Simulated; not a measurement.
CH7AlN2: single-point calculation

- system: CH7AlN2
- method: RKS PBE0-D4/def2-TZVPP

The geometry is the product side of a reaction. The reaction was set up to form N2–H5 and to break Al1–N2 and N3–H5 (atoms counted from 1 in the order of the input); sticks are drawn by distance alone. The geometry comes from this level: PBE0-D4/def2-TZVP.

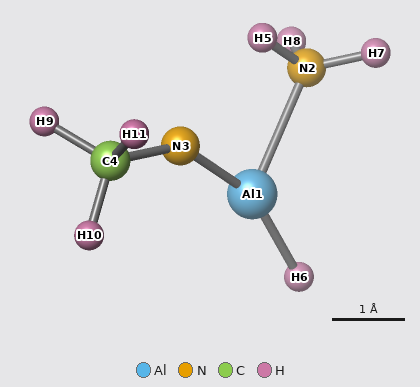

**Figure 1.** The input geometry (ball-and-stick view, seen at a tilt; atoms are numbered from 1 in the order of the input). Sticks mark near contacts.

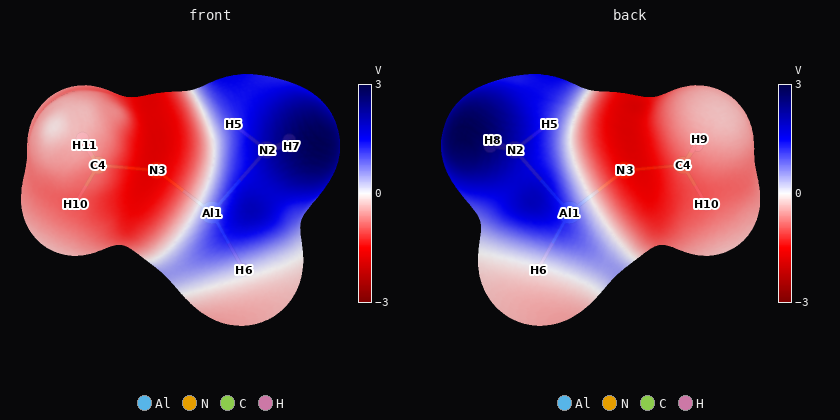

**Figure 2.** The molecular electrostatic potential painted on the density surface at 0.002 e/bohr³, seen face on and from behind; red is negative and blue positive.

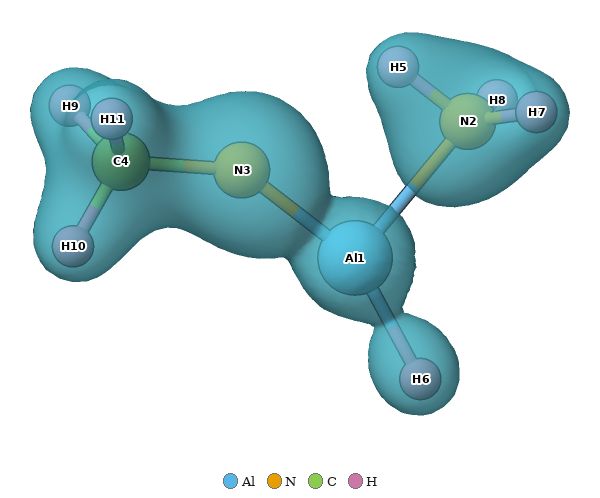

**Figure 3.** Isosurface of the total electron density at 0.5 e/Å³ (cyan), seen at a tilt. At this value the surface falls into two separate pieces. On the grid the lowest density along these lines, outside the cores, is 1.9 e/Å³ (C–N, 1.42 Å), 0.85 e/Å³ (Al–N, 1.68 Å), 2.3 e/Å³ (N–H, 1.01 Å) and 1.9 e/Å³ (C–H, 1.10 Å).

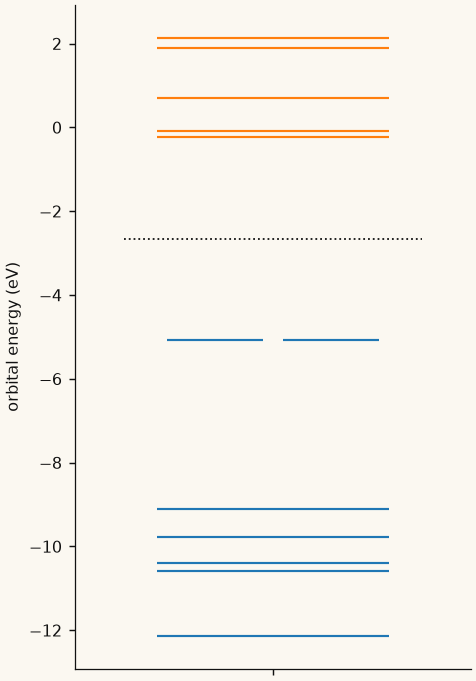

**Figure 4.** Orbital energies near the frontier; the dotted line parts filled from empty levels, and levels within 0.02 eV of each other stand side by side. Highest filled −5.07 eV, lowest empty −0.23 eV, 4.84 eV apart.

The input that produced these results follows, with the program's output.

Input file:
```yaml
crystal:
  periodic: [false, false, false]
  atoms:
    - {symbol: Al, position_ang: [-0.096536, -0.739492, 0.975943]}
    - {symbol: N, position_ang: [1.682524, -1.128676, 0.129588]}
    - {symbol: N, position_ang: [-0.494908, 0.429771, -0.157911]}
    - {symbol: C, position_ang: [-1.443851, 1.380729, -0.615308]}
    - {symbol: H, position_ang: [1.440619, -0.407450, -0.572461]}
    - {symbol: H, position_ang: [-0.304014, -1.656099, 2.251026]}
    - {symbol: H, position_ang: [2.531657, -0.872060, 0.620289]}
    - {symbol: H, position_ang: [1.831473, -2.024042, -0.321850]}
    - {symbol: H, position_ang: [-1.760659, 1.170529, -1.649342]}
    - {symbol: H, position_ang: [-2.367956, 1.450039, -0.020236]}
    - {symbol: H, position_ang: [-1.018550, 2.396751, -0.639635]}
basis:
  gaussian: {orbitals: def2-TZVPP}
hamiltonian: {xc: pbe0, dispersion: d4}
output: {orbitals: {seedname: orbitals}}
```

Launch command:
```bash
dft run in.yaml --threads 4 --pin off --events-out ev --progress --plain --max-ram 9574MiB
```

What the program printed:
```
Functional definition: PBE0
  name "PBE0"
  cite "Adamo & Barone, J. Chem. Phys. 110, 6158 (1999) doi:10.1063/1.478522"
  cite "Perdew, Burke & Ernzerhof, Phys. Rev. Lett. 77, 3865 (1996) doi:10.1103/PhysRevLett.77.3865"
  parent pbe
  parameter a = 0.25
  parameter kappa = 0.804
  parameter beta = 0.06672455060314922
  exchange = (1 - a)*pbe_x(kappa = kappa, mu = beta*pi^2/3) + a*exact_x
  correlation = pbe_c(beta = beta)
1203 factors; their error is unknown
mean field evaluation 1: about -10704.5080 eV, gradient 8.9e1 eV
mean field evaluation 2: about -10588.8329 eV, gradient 1.8e2 eV
mean field evaluation 4: about -10720.8495 eV, gradient 1.7e1 eV
mean field evaluation 8: about -10721.4026 eV, gradient 2.0e-1 eV
mean field evaluation 16: about -10721.4117 eV, gradient 3.4e-4 eV
mean field -10721.41170127 eV, -394.0046127880 hartree, gradient 1.7e-5 eV, S^2 0.000000; 0 other end points of the search recorded, 0 dependent functions left out
reference -10721.41173905 eV, -394.0046141761 hartree; 20, 20 occupied and 213, 213 virtual orbitals, 1203 factors
Total energy: -10721.55947507 eV, -394.0100433747 hartree
```

Summary:

- outcome: converged
- total energy: −10721.5595 eV
- mean-field energy: −10721.4117 eV
- dispersion energy: −0.1477 eV
- SCF solution under orbital rotations: stable
- HOMO: −5.07 eV
- LUMO: −0.23 eV
- hardware: 4 threads of Arm Neoverse V1, 23 GiB of memory available, shared host
- wall time: 2 s (CPU time 7.3 s)
- peak memory: 0.49 GiB
